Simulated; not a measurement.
# Run report: CF6Sn, molecular dynamics (part 1 of 2)

- system: CF6Sn, SMILES F[C](F)(F)[Sn]([F])([F])[F]
- method: UKS revPBE/def2-SVP

The geometry comes from this level: PBE0-D4/def2-TZVP. Figures and captions count atoms from 1; the log counts them from 0 in places.

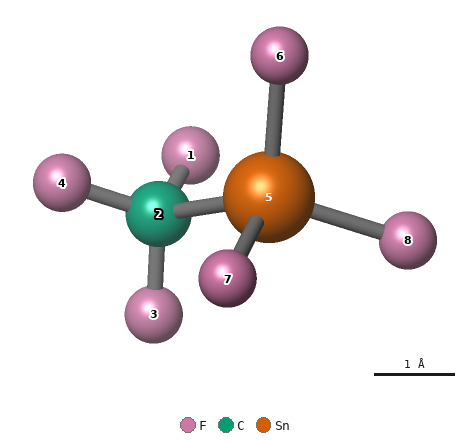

Fig. 1: The input geometry (ball-and-stick view, seen at a tilt; atoms are numbered from 1 in the order of the input). Sticks mark near contacts. Bond lengths as drawn: C–F 1.33 Å, C–Sn 2.20 Å and F–Sn 1.89 Å.

**Input file**
```yaml
crystal:
  periodic: [false, false, false]
  atoms:
    - {symbol: F, position_ang: [0.955813, -1.003109, 1.550866]}
    - {symbol: C, position_ang: [0.961394, -0.687064, 0.260023]}
    - {symbol: F, position_ang: [0.941114, -1.809949, -0.450549]}
    - {symbol: F, position_ang: [2.087341, -0.035153, -0.011047]}
    - {symbol: Sn, position_ang: [-0.785583, 0.563188, -0.231039]}
    - {symbol: F, position_ang: [-0.814235, 2.176429, 0.751155]}
    - {symbol: F, position_ang: [-0.832850, 1.048945, -2.055822]}
    - {symbol: F, position_ang: [-2.420895, -0.310289, 0.130613]}
basis:
  gaussian: {orbitals: def2-SVP}
magnetization: {spin_polarized: true, initial_magnetization: 0}
hamiltonian: {xc: {name: revPBE}}
md: {timestep: 1 fs, n_steps: 30, ensemble: nvt_nose_hoover, temperature: 500, initial_velocities: maxwell_boltzmann, seed: 461}
```

Run on 4 threads of Arm Neoverse V2, 23 GiB of memory available, shared host.

Launched with:
```bash
dft run in.yaml --threads 4 --pin off --events-out ev --progress --plain --max-ram 11315MiB
```

**Output**
```
Functional definition: revPBE
  name "revPBE"
  cite "Zhang & Yang, Phys. Rev. Lett. 80, 890 (1998) doi:10.1103/PhysRevLett.80.890"
  cite "Perdew, Burke & Ernzerhof, Phys. Rev. Lett. 77, 3865 (1996) doi:10.1103/PhysRevLett.77.3865"
  parameter kappa = 1.245
  parameter beta = 0.06672455060314922
  exchange = pbe_x(kappa = kappa, mu = beta*pi^2/3)
  correlation = pbe_c(beta = beta)
1337 factors; their error is unknown
mean field evaluation 1: about -23145.5946 eV, gradient 4.8e1 eV
mean field evaluation 2: about -23102.7312 eV, gradient 1.2e2 eV
mean field evaluation 4: about -23152.8930 eV, gradient 6.1e0 eV
mean field evaluation 8: about -23153.0485 eV, gradient 9.0e-2 eV
mean field evaluation 16: about -23152.9742 eV, gradient 1.5e-4 eV
mean field -23152.97423606 eV, -850.8561095255 hartree, gradient 5.0e-6 eV, S^2 0.000000; 0 other end points of the search recorded, 0 dependent functions left out
the calculation of the forces begins
reference -23152.97428363 eV, -850.8561112739 hartree; 41, 41 occupied and 83, 83 virtual orbitals, 1337 factors
md step     0: t =     0.00 fs  T =   500.0 K  F+E_penalty+E_count = -23152.97423606 eV  E_kin = 0.387780 eV  conserved = -23152.58645606 eV  (30 SCF iters)
these checks for a lower state are left out or cut short: starts, cluster_reference, orbital_swaps, neighbouring_geometries, increment
1337 factors; their error is unknown
mean field -23152.98066083 eV, -850.8563456315 hartree, gradient 8.4e-6 eV, S^2 0.000000; 0 other end points of the search recorded, 0 dependent functions left out
the calculation of the forces begins
reference -23152.98070840 eV, -850.8563473796 hartree; 41, 41 occupied and 83, 83 virtual orbitals, 1337 factors
md step     1: t =     1.00 fs  T =   508.5 K  F+E_penalty+E_count = -23152.98066083 eV  E_kin = 0.394374 eV  conserved = -23152.58628693 eV  (33 SCF iters)
[... from here on the SCF iterations and repeated set-up lines of each step are left out, up to the last step ...]
md step     2: t =     2.00 fs  T =   494.7 K  F+E_penalty+E_count = -23152.96953608 eV  E_kin = 0.383647 eV  conserved = -23152.58588764 eV  (32 SCF iters)
md step     3: t =     3.00 fs  T =   466.0 K  F+E_penalty+E_count = -23152.94677115 eV  E_kin = 0.361409 eV  conserved = -23152.58536130 eV  (32 SCF iters)
md step     4: t =     4.00 fs  T =   432.6 K  F+E_penalty+E_count = -23152.92034630 eV  E_kin = 0.335514 eV  conserved = -23152.58483561 eV  (33 SCF iters)
md step     5: t =     5.00 fs  T =   404.7 K  F+E_penalty+E_count = -23152.89827806 eV  E_kin = 0.313851 eV  conserved = -23152.58444417 eV  (32 SCF iters)
md step     6: t =     6.00 fs  T =   389.8 K  F+E_penalty+E_count = -23152.88653022 eV  E_kin = 0.302287 eV  conserved = -23152.58428408 eV  (33 SCF iters)
md step     7: t =     7.00 fs  T =   391.0 K  F+E_penalty+E_count = -23152.88750932 eV  E_kin = 0.303212 eV  conserved = -23152.58437491 eV  (33 SCF iters)
md step     8: t =     8.00 fs  T =   406.4 K  F+E_penalty+E_count = -23152.89974340 eV  E_kin = 0.315221 eV  conserved = -23152.58465059 eV  (34 SCF iters)
md step     9: t =     9.00 fs  T =   430.7 K  F+E_penalty+E_count = -23152.91884972 eV  E_kin = 0.334049 eV  conserved = -23152.58499436 eV  (32 SCF iters)
md step    10: t =    10.00 fs  T =   456.8 K  F+E_penalty+E_count = -23152.93927088 eV  E_kin = 0.354246 eV  conserved = -23152.58529770 eV  (33 SCF iters)
md step    11: t =    11.00 fs  T =   478.1 K  F+E_penalty+E_count = -23152.95595422 eV  E_kin = 0.370822 eV  conserved = -23152.58549526 eV  (32 SCF iters)
md step    12: t =    12.00 fs  T =   490.3 K  F+E_penalty+E_count = -23152.96538984 eV  E_kin = 0.380272 eV  conserved = -23152.58557688 eV  (33 SCF iters)
md step    13: t =    13.00 fs  T =   491.1 K  F+E_penalty+E_count = -23152.96584982 eV  E_kin = 0.380841 eV  conserved = -23152.58556801 eV  (32 SCF iters)
md step    14: t =    14.00 fs  T =   479.9 K  F+E_penalty+E_count = -23152.95707049 eV  E_kin = 0.372222 eV  conserved = -23152.58550697 eV  (33 SCF iters)
md step    15: t =    15.00 fs  T =   457.8 K  F+E_penalty+E_count = -23152.93971879 eV  E_kin = 0.355052 eV  conserved = -23152.58542560 eV  (33 SCF iters)
md step    16: t =    16.00 fs  T =   426.1 K  F+E_penalty+E_count = -23152.91492729 eV  E_kin = 0.330447 eV  conserved = -23152.58533988 eV  (32 SCF iters)
md step    17: t =    17.00 fs  T =   386.5 K  F+E_penalty+E_count = -23152.88405450 eV  E_kin = 0.299769 eV  conserved = -23152.58524643 eV  (32 SCF iters)
md step    18: t =    18.00 fs  T =   341.2 K  F+E_penalty+E_count = -23152.84871800 eV  E_kin = 0.264655 eV  conserved = -23152.58512791 eV  (35 SCF iters)
md step    19: t =    19.00 fs  T =   293.0 K  F+E_penalty+E_count = -23152.81103606 eV  E_kin = 0.227247 eV  conserved = -23152.58496080 eV  (33 SCF iters)
md step    20: t =    20.00 fs  T =   245.6 K  F+E_penalty+E_count = -23152.77393851 eV  E_kin = 0.190487 eV  conserved = -23152.58473048 eV  (33 SCF iters)
md step    21: t =    21.00 fs  T =   204.1 K  F+E_penalty+E_count = -23152.74132849 eV  E_kin = 0.158268 eV  conserved = -23152.58444738 eV  (34 SCF iters)
md step    22: t =    22.00 fs  T =   174.3 K  F+E_penalty+E_count = -23152.71785540 eV  E_kin = 0.135192 eV  conserved = -23152.58415775 eV  (35 SCF iters)
md step    23: t =    23.00 fs  T =   162.2 K  F+E_penalty+E_count = -23152.70814801 eV  E_kin = 0.125813 eV  conserved = -23152.58394356 eV  (34 SCF iters)
md step    24: t =    24.00 fs  T =   172.0 K  F+E_penalty+E_count = -23152.71557058 eV  E_kin = 0.133418 eV  conserved = -23152.58389175 eV  (34 SCF iters)
md step    25: t =    25.00 fs  T =   204.7 K  F+E_penalty+E_count = -23152.74090829 eV  E_kin = 0.158755 eV  conserved = -23152.58405853 eV  (33 SCF iters)
md step    26: t =    26.00 fs  T =   256.9 K  F+E_penalty+E_count = -23152.78154191 eV  E_kin = 0.199234 eV  conserved = -23152.58443937 eV  (33 SCF iters)
md step    27: t =    27.00 fs  T =   321.1 K  F+E_penalty+E_count = -23152.83155477 eV  E_kin = 0.249028 eV  conserved = -23152.58496420 eV  (33 SCF iters)
md step    28: t =    28.00 fs  T =   387.0 K  F+E_penalty+E_count = -23152.88282257 eV  E_kin = 0.300130 eV  conserved = -23152.58552447 eV  (33 SCF iters)
md step    29: t =    29.00 fs  T =   443.6 K  F+E_penalty+E_count = -23152.92671616 eV  E_kin = 0.344024 eV  conserved = -23152.58600225 eV  (33 SCF iters)
these checks for a lower state are left out or cut short: starts, cluster_reference, orbital_swaps, neighbouring_geometries, increment
1337 factors; their error is unknown
mean field -23152.95593228 eV, -850.8554368742 hartree, gradient 1.1e-5 eV, S^2 0.000000; 0 other end points of the search recorded, 0 dependent functions left out
the calculation of the forces begins
reference -23152.95598024 eV, -850.8554386365 hartree; 41, 41 occupied and 83, 83 virtual orbitals, 1337 factors
1337 factors; their error is unknown
mean field evaluation 256: about -23152.3962 eV, gradient 1.2e1 eV
mean field -23152.95593228 eV, -850.8554368742 hartree, gradient 1.1e-5 eV, S^2 0.000000; 1 other end points of the search recorded, 0 dependent functions left out
the calculation of the forces begins
reference -23152.95598024 eV, -850.8554386365 hartree; 41, 41 occupied and 83, 83 virtual orbitals, 1337 factors
md step    30: t =    30.00 fs  T =   481.6 K  F+E_penalty+E_count = -23152.95593228 eV  E_kin = 0.373485 eV  conserved = -23152.58629980 eV  (34 SCF iters)
```

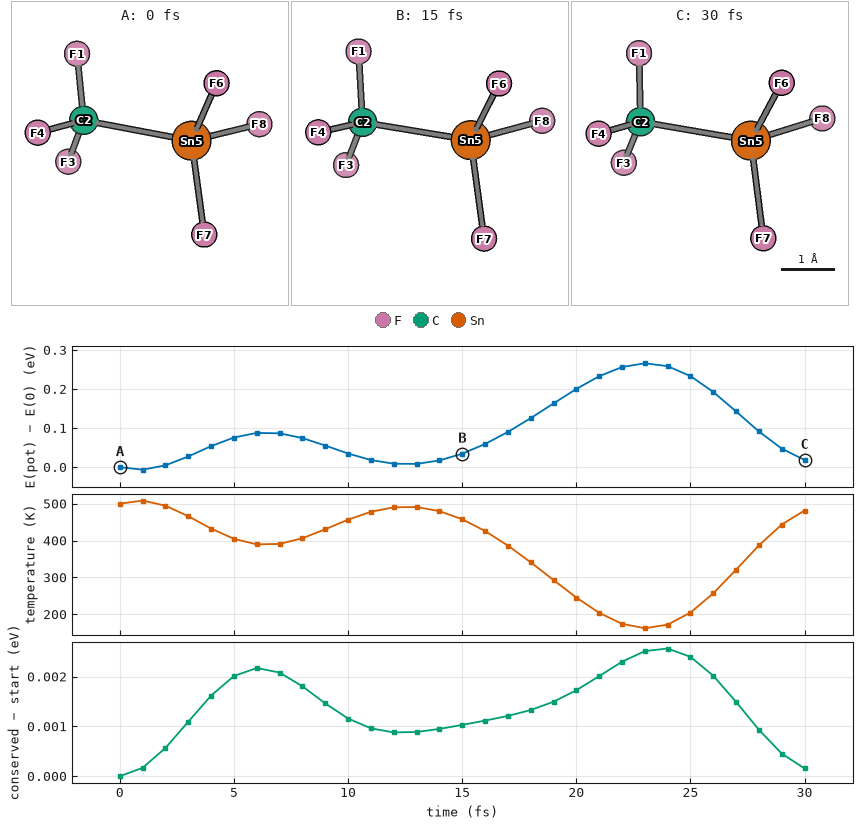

Fig. 2: Frames of the molecular dynamics (ball-and-stick, seen at a tilt) above the curves, on which the letters mark them. The trajectory kept here has 31 frames over 30 fs. The temperature starts at 500 K, ranges from 162 to 509 K and averages 310 K over the second half. The potential energy ends 0.018 eV above its first value. The conserved quantity stays within 0.0026 eV. After an unweighted best fit of the last frame on the first, the root-mean-square displacement is 0.11 Å.

```
Total energy: -23152.95598024 eV, -850.8554386365 hartree
Atom 0 at     0.918362    -0.991555     1.560702 Å, force     0.300782    -0.483747     0.066955 eV/Å
Atom 1 at     0.998087    -0.769300     0.238782 Å, force    -0.767566     0.851947     0.014535 eV/Å
Atom 2 at     1.000423    -1.903089    -0.463506 Å, force     0.203501    -0.061090     0.200598 eV/Å
Atom 3 at     2.073937    -0.021157    -0.032269 Å, force     0.497530    -0.252836    -0.072257 eV/Å
Atom 4 at    -0.778018     0.548383    -0.229773 Å, force    -1.247586     1.237976    -0.278553 eV/Å
Atom 5 at    -0.873155     2.319272     0.748459 Å, force     0.146608    -1.324410    -0.589310 eV/Å
Atom 6 at    -0.773178     1.177658    -2.136449 Å, force    -0.072792    -0.472514     1.009667 eV/Å
Atom 7 at    -2.500569    -0.369755     0.243801 Å, force     0.939522     0.504675    -0.351635 eV/Å
Dipole moment:     0.526869    -0.464685     0.117509 e Å
```

**Trajectory as extended XYZ (Å, eV, eV/Å), 31 frames, from step=0 to step=30**
```
8
Properties=species:S:1:pos:R:3:forces:R:3 step=0 time_fs=0.0 energy=-23152.97424 temperature=500.0
F     0.9558   -1.0031    1.5509   -0.1254  -0.1697   1.0119
C     0.9614   -0.6871    0.2600   -0.0794   0.0567  -0.0225
F     0.9411   -1.8099   -0.4505   -0.1372  -0.8232  -0.6096
F     2.0873   -0.0352   -0.0110    0.7914   0.6144  -0.2535
Sn   -0.7856    0.5632   -0.2310    1.0957  -0.7847   0.3078
F    -0.8142    2.1764    0.7512   -0.0406   1.4239   0.8557
F    -0.8328    1.0489   -2.0558   -0.0569   0.4366  -1.6024
F    -2.4209   -0.3103    0.1306   -1.4477  -0.7540   0.3126
8
Properties=species:S:1:pos:R:3:forces:R:3 step=1 time_fs=1.0 energy=-23152.98066 temperature=508.5
F     0.9541   -0.9988    1.5468   -0.0755  -0.3298   1.4709
C     0.9619   -0.6844    0.2715   -0.1040  -0.3085  -0.9256
F     0.9421   -1.8212   -0.4570   -0.1377  -0.2323  -0.1913
F     2.0859   -0.0328   -0.0105    0.7640   0.5703  -0.2090
Sn   -0.7849    0.5633   -0.2300    0.9825  -0.9022   0.0795
F    -0.8163    2.1757    0.7473   -0.0425   1.5124   0.9118
F    -0.8307    1.0540   -2.0595   -0.0501   0.3852  -1.4243
F    -2.4233   -0.3121    0.1346   -1.3367  -0.6952   0.2880
8
Properties=species:S:1:pos:R:3:forces:R:3 step=2 time_fs=2.0 energy=-23152.96954 temperature=494.7
F     0.9523   -0.9946    1.5434   -0.0267  -0.4908   1.9284
C     0.9623   -0.6820    0.2823   -0.1078  -0.5733  -1.7803
F     0.9431   -1.8326   -0.4636   -0.1366   0.2730   0.1763
F     2.0849   -0.0301   -0.0101    0.7156   0.5113  -0.1607
Sn   -0.7841    0.5633   -0.2290    0.8483  -0.9969  -0.1457
F    -0.8185    2.1757    0.7439   -0.0437   1.5744   0.9517
F    -0.8286    1.0592   -2.0638   -0.0432   0.3284  -1.2285
F    -2.4264   -0.3143    0.1387   -1.2059  -0.6262   0.2590
8
Properties=species:S:1:pos:R:3:forces:R:3 step=3 time_fs=3.0 energy=-23152.94677 temperature=466.0
F     0.9504   -0.9907    1.5411    0.0181  -0.6399   2.3376
C     0.9626   -0.6800    0.2917   -0.0920  -0.7527  -2.5329
F     0.9440   -1.8439   -0.4701   -0.1324   0.6932   0.4891
F     2.0842   -0.0272   -0.0098    0.6491   0.4388  -0.1122
Sn   -0.7833    0.5632   -0.2280    0.6962  -1.0649  -0.3609
F    -0.8206    2.1765    0.7409   -0.0439   1.6072   0.9740
F    -0.8265    1.0646   -2.0688   -0.0362   0.2675  -1.0209
F    -2.4302   -0.3168    0.1429   -1.0589  -0.5490   0.2262
8
Properties=species:S:1:pos:R:3:forces:R:3 step=4 time_fs=4.0 energy=-23152.92035 temperature=432.6
F     0.9486   -0.9872    1.5399    0.0566  -0.7621   2.6448
C     0.9628   -0.6786    0.2990   -0.0592  -0.8734  -3.1277
F     0.9448   -1.8548   -0.4764   -0.1239   1.0372   0.7491
F     2.0839   -0.0241   -0.0096    0.5686   0.3549  -0.0675
Sn   -0.7824    0.5630   -0.2270    0.5293  -1.1036  -0.5601
F    -0.8228    2.1781    0.7385   -0.0428   1.6086   0.9779
F    -0.8245    1.0701   -2.0743   -0.0295   0.2040  -0.8068
F    -2.4344   -0.3196    0.1473   -0.8992  -0.4656   0.1903
8
Properties=species:S:1:pos:R:3:forces:R:3 step=5 time_fs=5.0 energy=-23152.89828 temperature=404.7
F     0.9469   -0.9840    1.5401    0.0872  -0.8434   2.7996
C     0.9630   -0.6780    0.3038   -0.0125  -0.9638  -3.5160
F     0.9455   -1.8651   -0.4823   -0.1101   1.3171   0.9610
F     2.0838   -0.0208   -0.0093    0.4783   0.2621  -0.0304
Sn   -0.7815    0.5628   -0.2261    0.3508  -1.1115  -0.7387
F    -0.8250    2.1805    0.7365   -0.0400   1.5781   0.9633
F    -0.8224    1.0758   -2.0803   -0.0232   0.1393  -0.5911
F    -2.4391   -0.3227    0.1517   -0.7306  -0.3780   0.1522
8
Properties=species:S:1:pos:R:3:forces:R:3 step=6 time_fs=6.0 energy=-23152.88653 temperature=389.8
F     0.9451   -0.9812    1.5417    0.1090  -0.8747   2.7682
C     0.9632   -0.6781    0.3058    0.0443  -1.0466  -3.6668
F     0.9462   -1.8749   -0.4877   -0.0906   1.5445   1.1303
F     2.0840   -0.0173   -0.0091    0.3822   0.1626  -0.0038
Sn   -0.7805    0.5624   -0.2252    0.1642  -1.0884  -0.8932
F    -0.8272    2.1837    0.7351   -0.0353   1.5160   0.9307
F    -0.8204    1.0815   -2.0865   -0.0174   0.0746  -0.3779
F    -2.4442   -0.3259    0.1563   -0.5565  -0.2880   0.1125
8
Properties=species:S:1:pos:R:3:forces:R:3 step=7 time_fs=7.0 energy=-23152.88751 temperature=391.0
F     0.9434   -0.9789    1.5447    0.1221  -0.8551   2.5436
C     0.9634   -0.6790    0.3048    0.1073  -1.1335  -3.5767
F     0.9469   -1.8838   -0.4925   -0.0649   1.7286   1.2622
F     2.0844   -0.0138   -0.0089    0.2836   0.0581   0.0103
Sn   -0.7795    0.5620   -0.2244   -0.0269  -1.0355  -1.0215
F    -0.8294    2.1877    0.7341   -0.0287   1.4241   0.8812
F    -0.8184    1.0872   -2.0929   -0.0121   0.0108  -0.1710
F    -2.4496   -0.3293    0.1608   -0.3804  -0.1975   0.0718
8
Properties=species:S:1:pos:R:3:forces:R:3 step=8 time_fs=8.0 energy=-23152.89974 temperature=406.4
F     0.9418   -0.9770    1.5490    0.1272  -0.7923   2.1479
C     0.9637   -0.6809    0.3009    0.1722  -1.2239  -3.2716
F     0.9475   -1.8918   -0.4966   -0.0329   1.8758   1.3609
F     2.0849   -0.0103   -0.0087    0.1852  -0.0502   0.0110
Sn   -0.7786    0.5615   -0.2237   -0.2183  -0.9556  -1.1227
F    -0.8316    2.1925    0.7336   -0.0201   1.3053   0.8168
F    -0.8164    1.0930   -2.0994   -0.0076  -0.0510   0.0267
F    -2.4552   -0.3327    0.1655   -0.2057  -0.1081   0.0310
```

Cost: the run behind this (8 atoms in its input) needed 55 s of wall time on 4 threads of Arm Neoverse V2. The machine was shared, so the time is rough. The program was a development build.
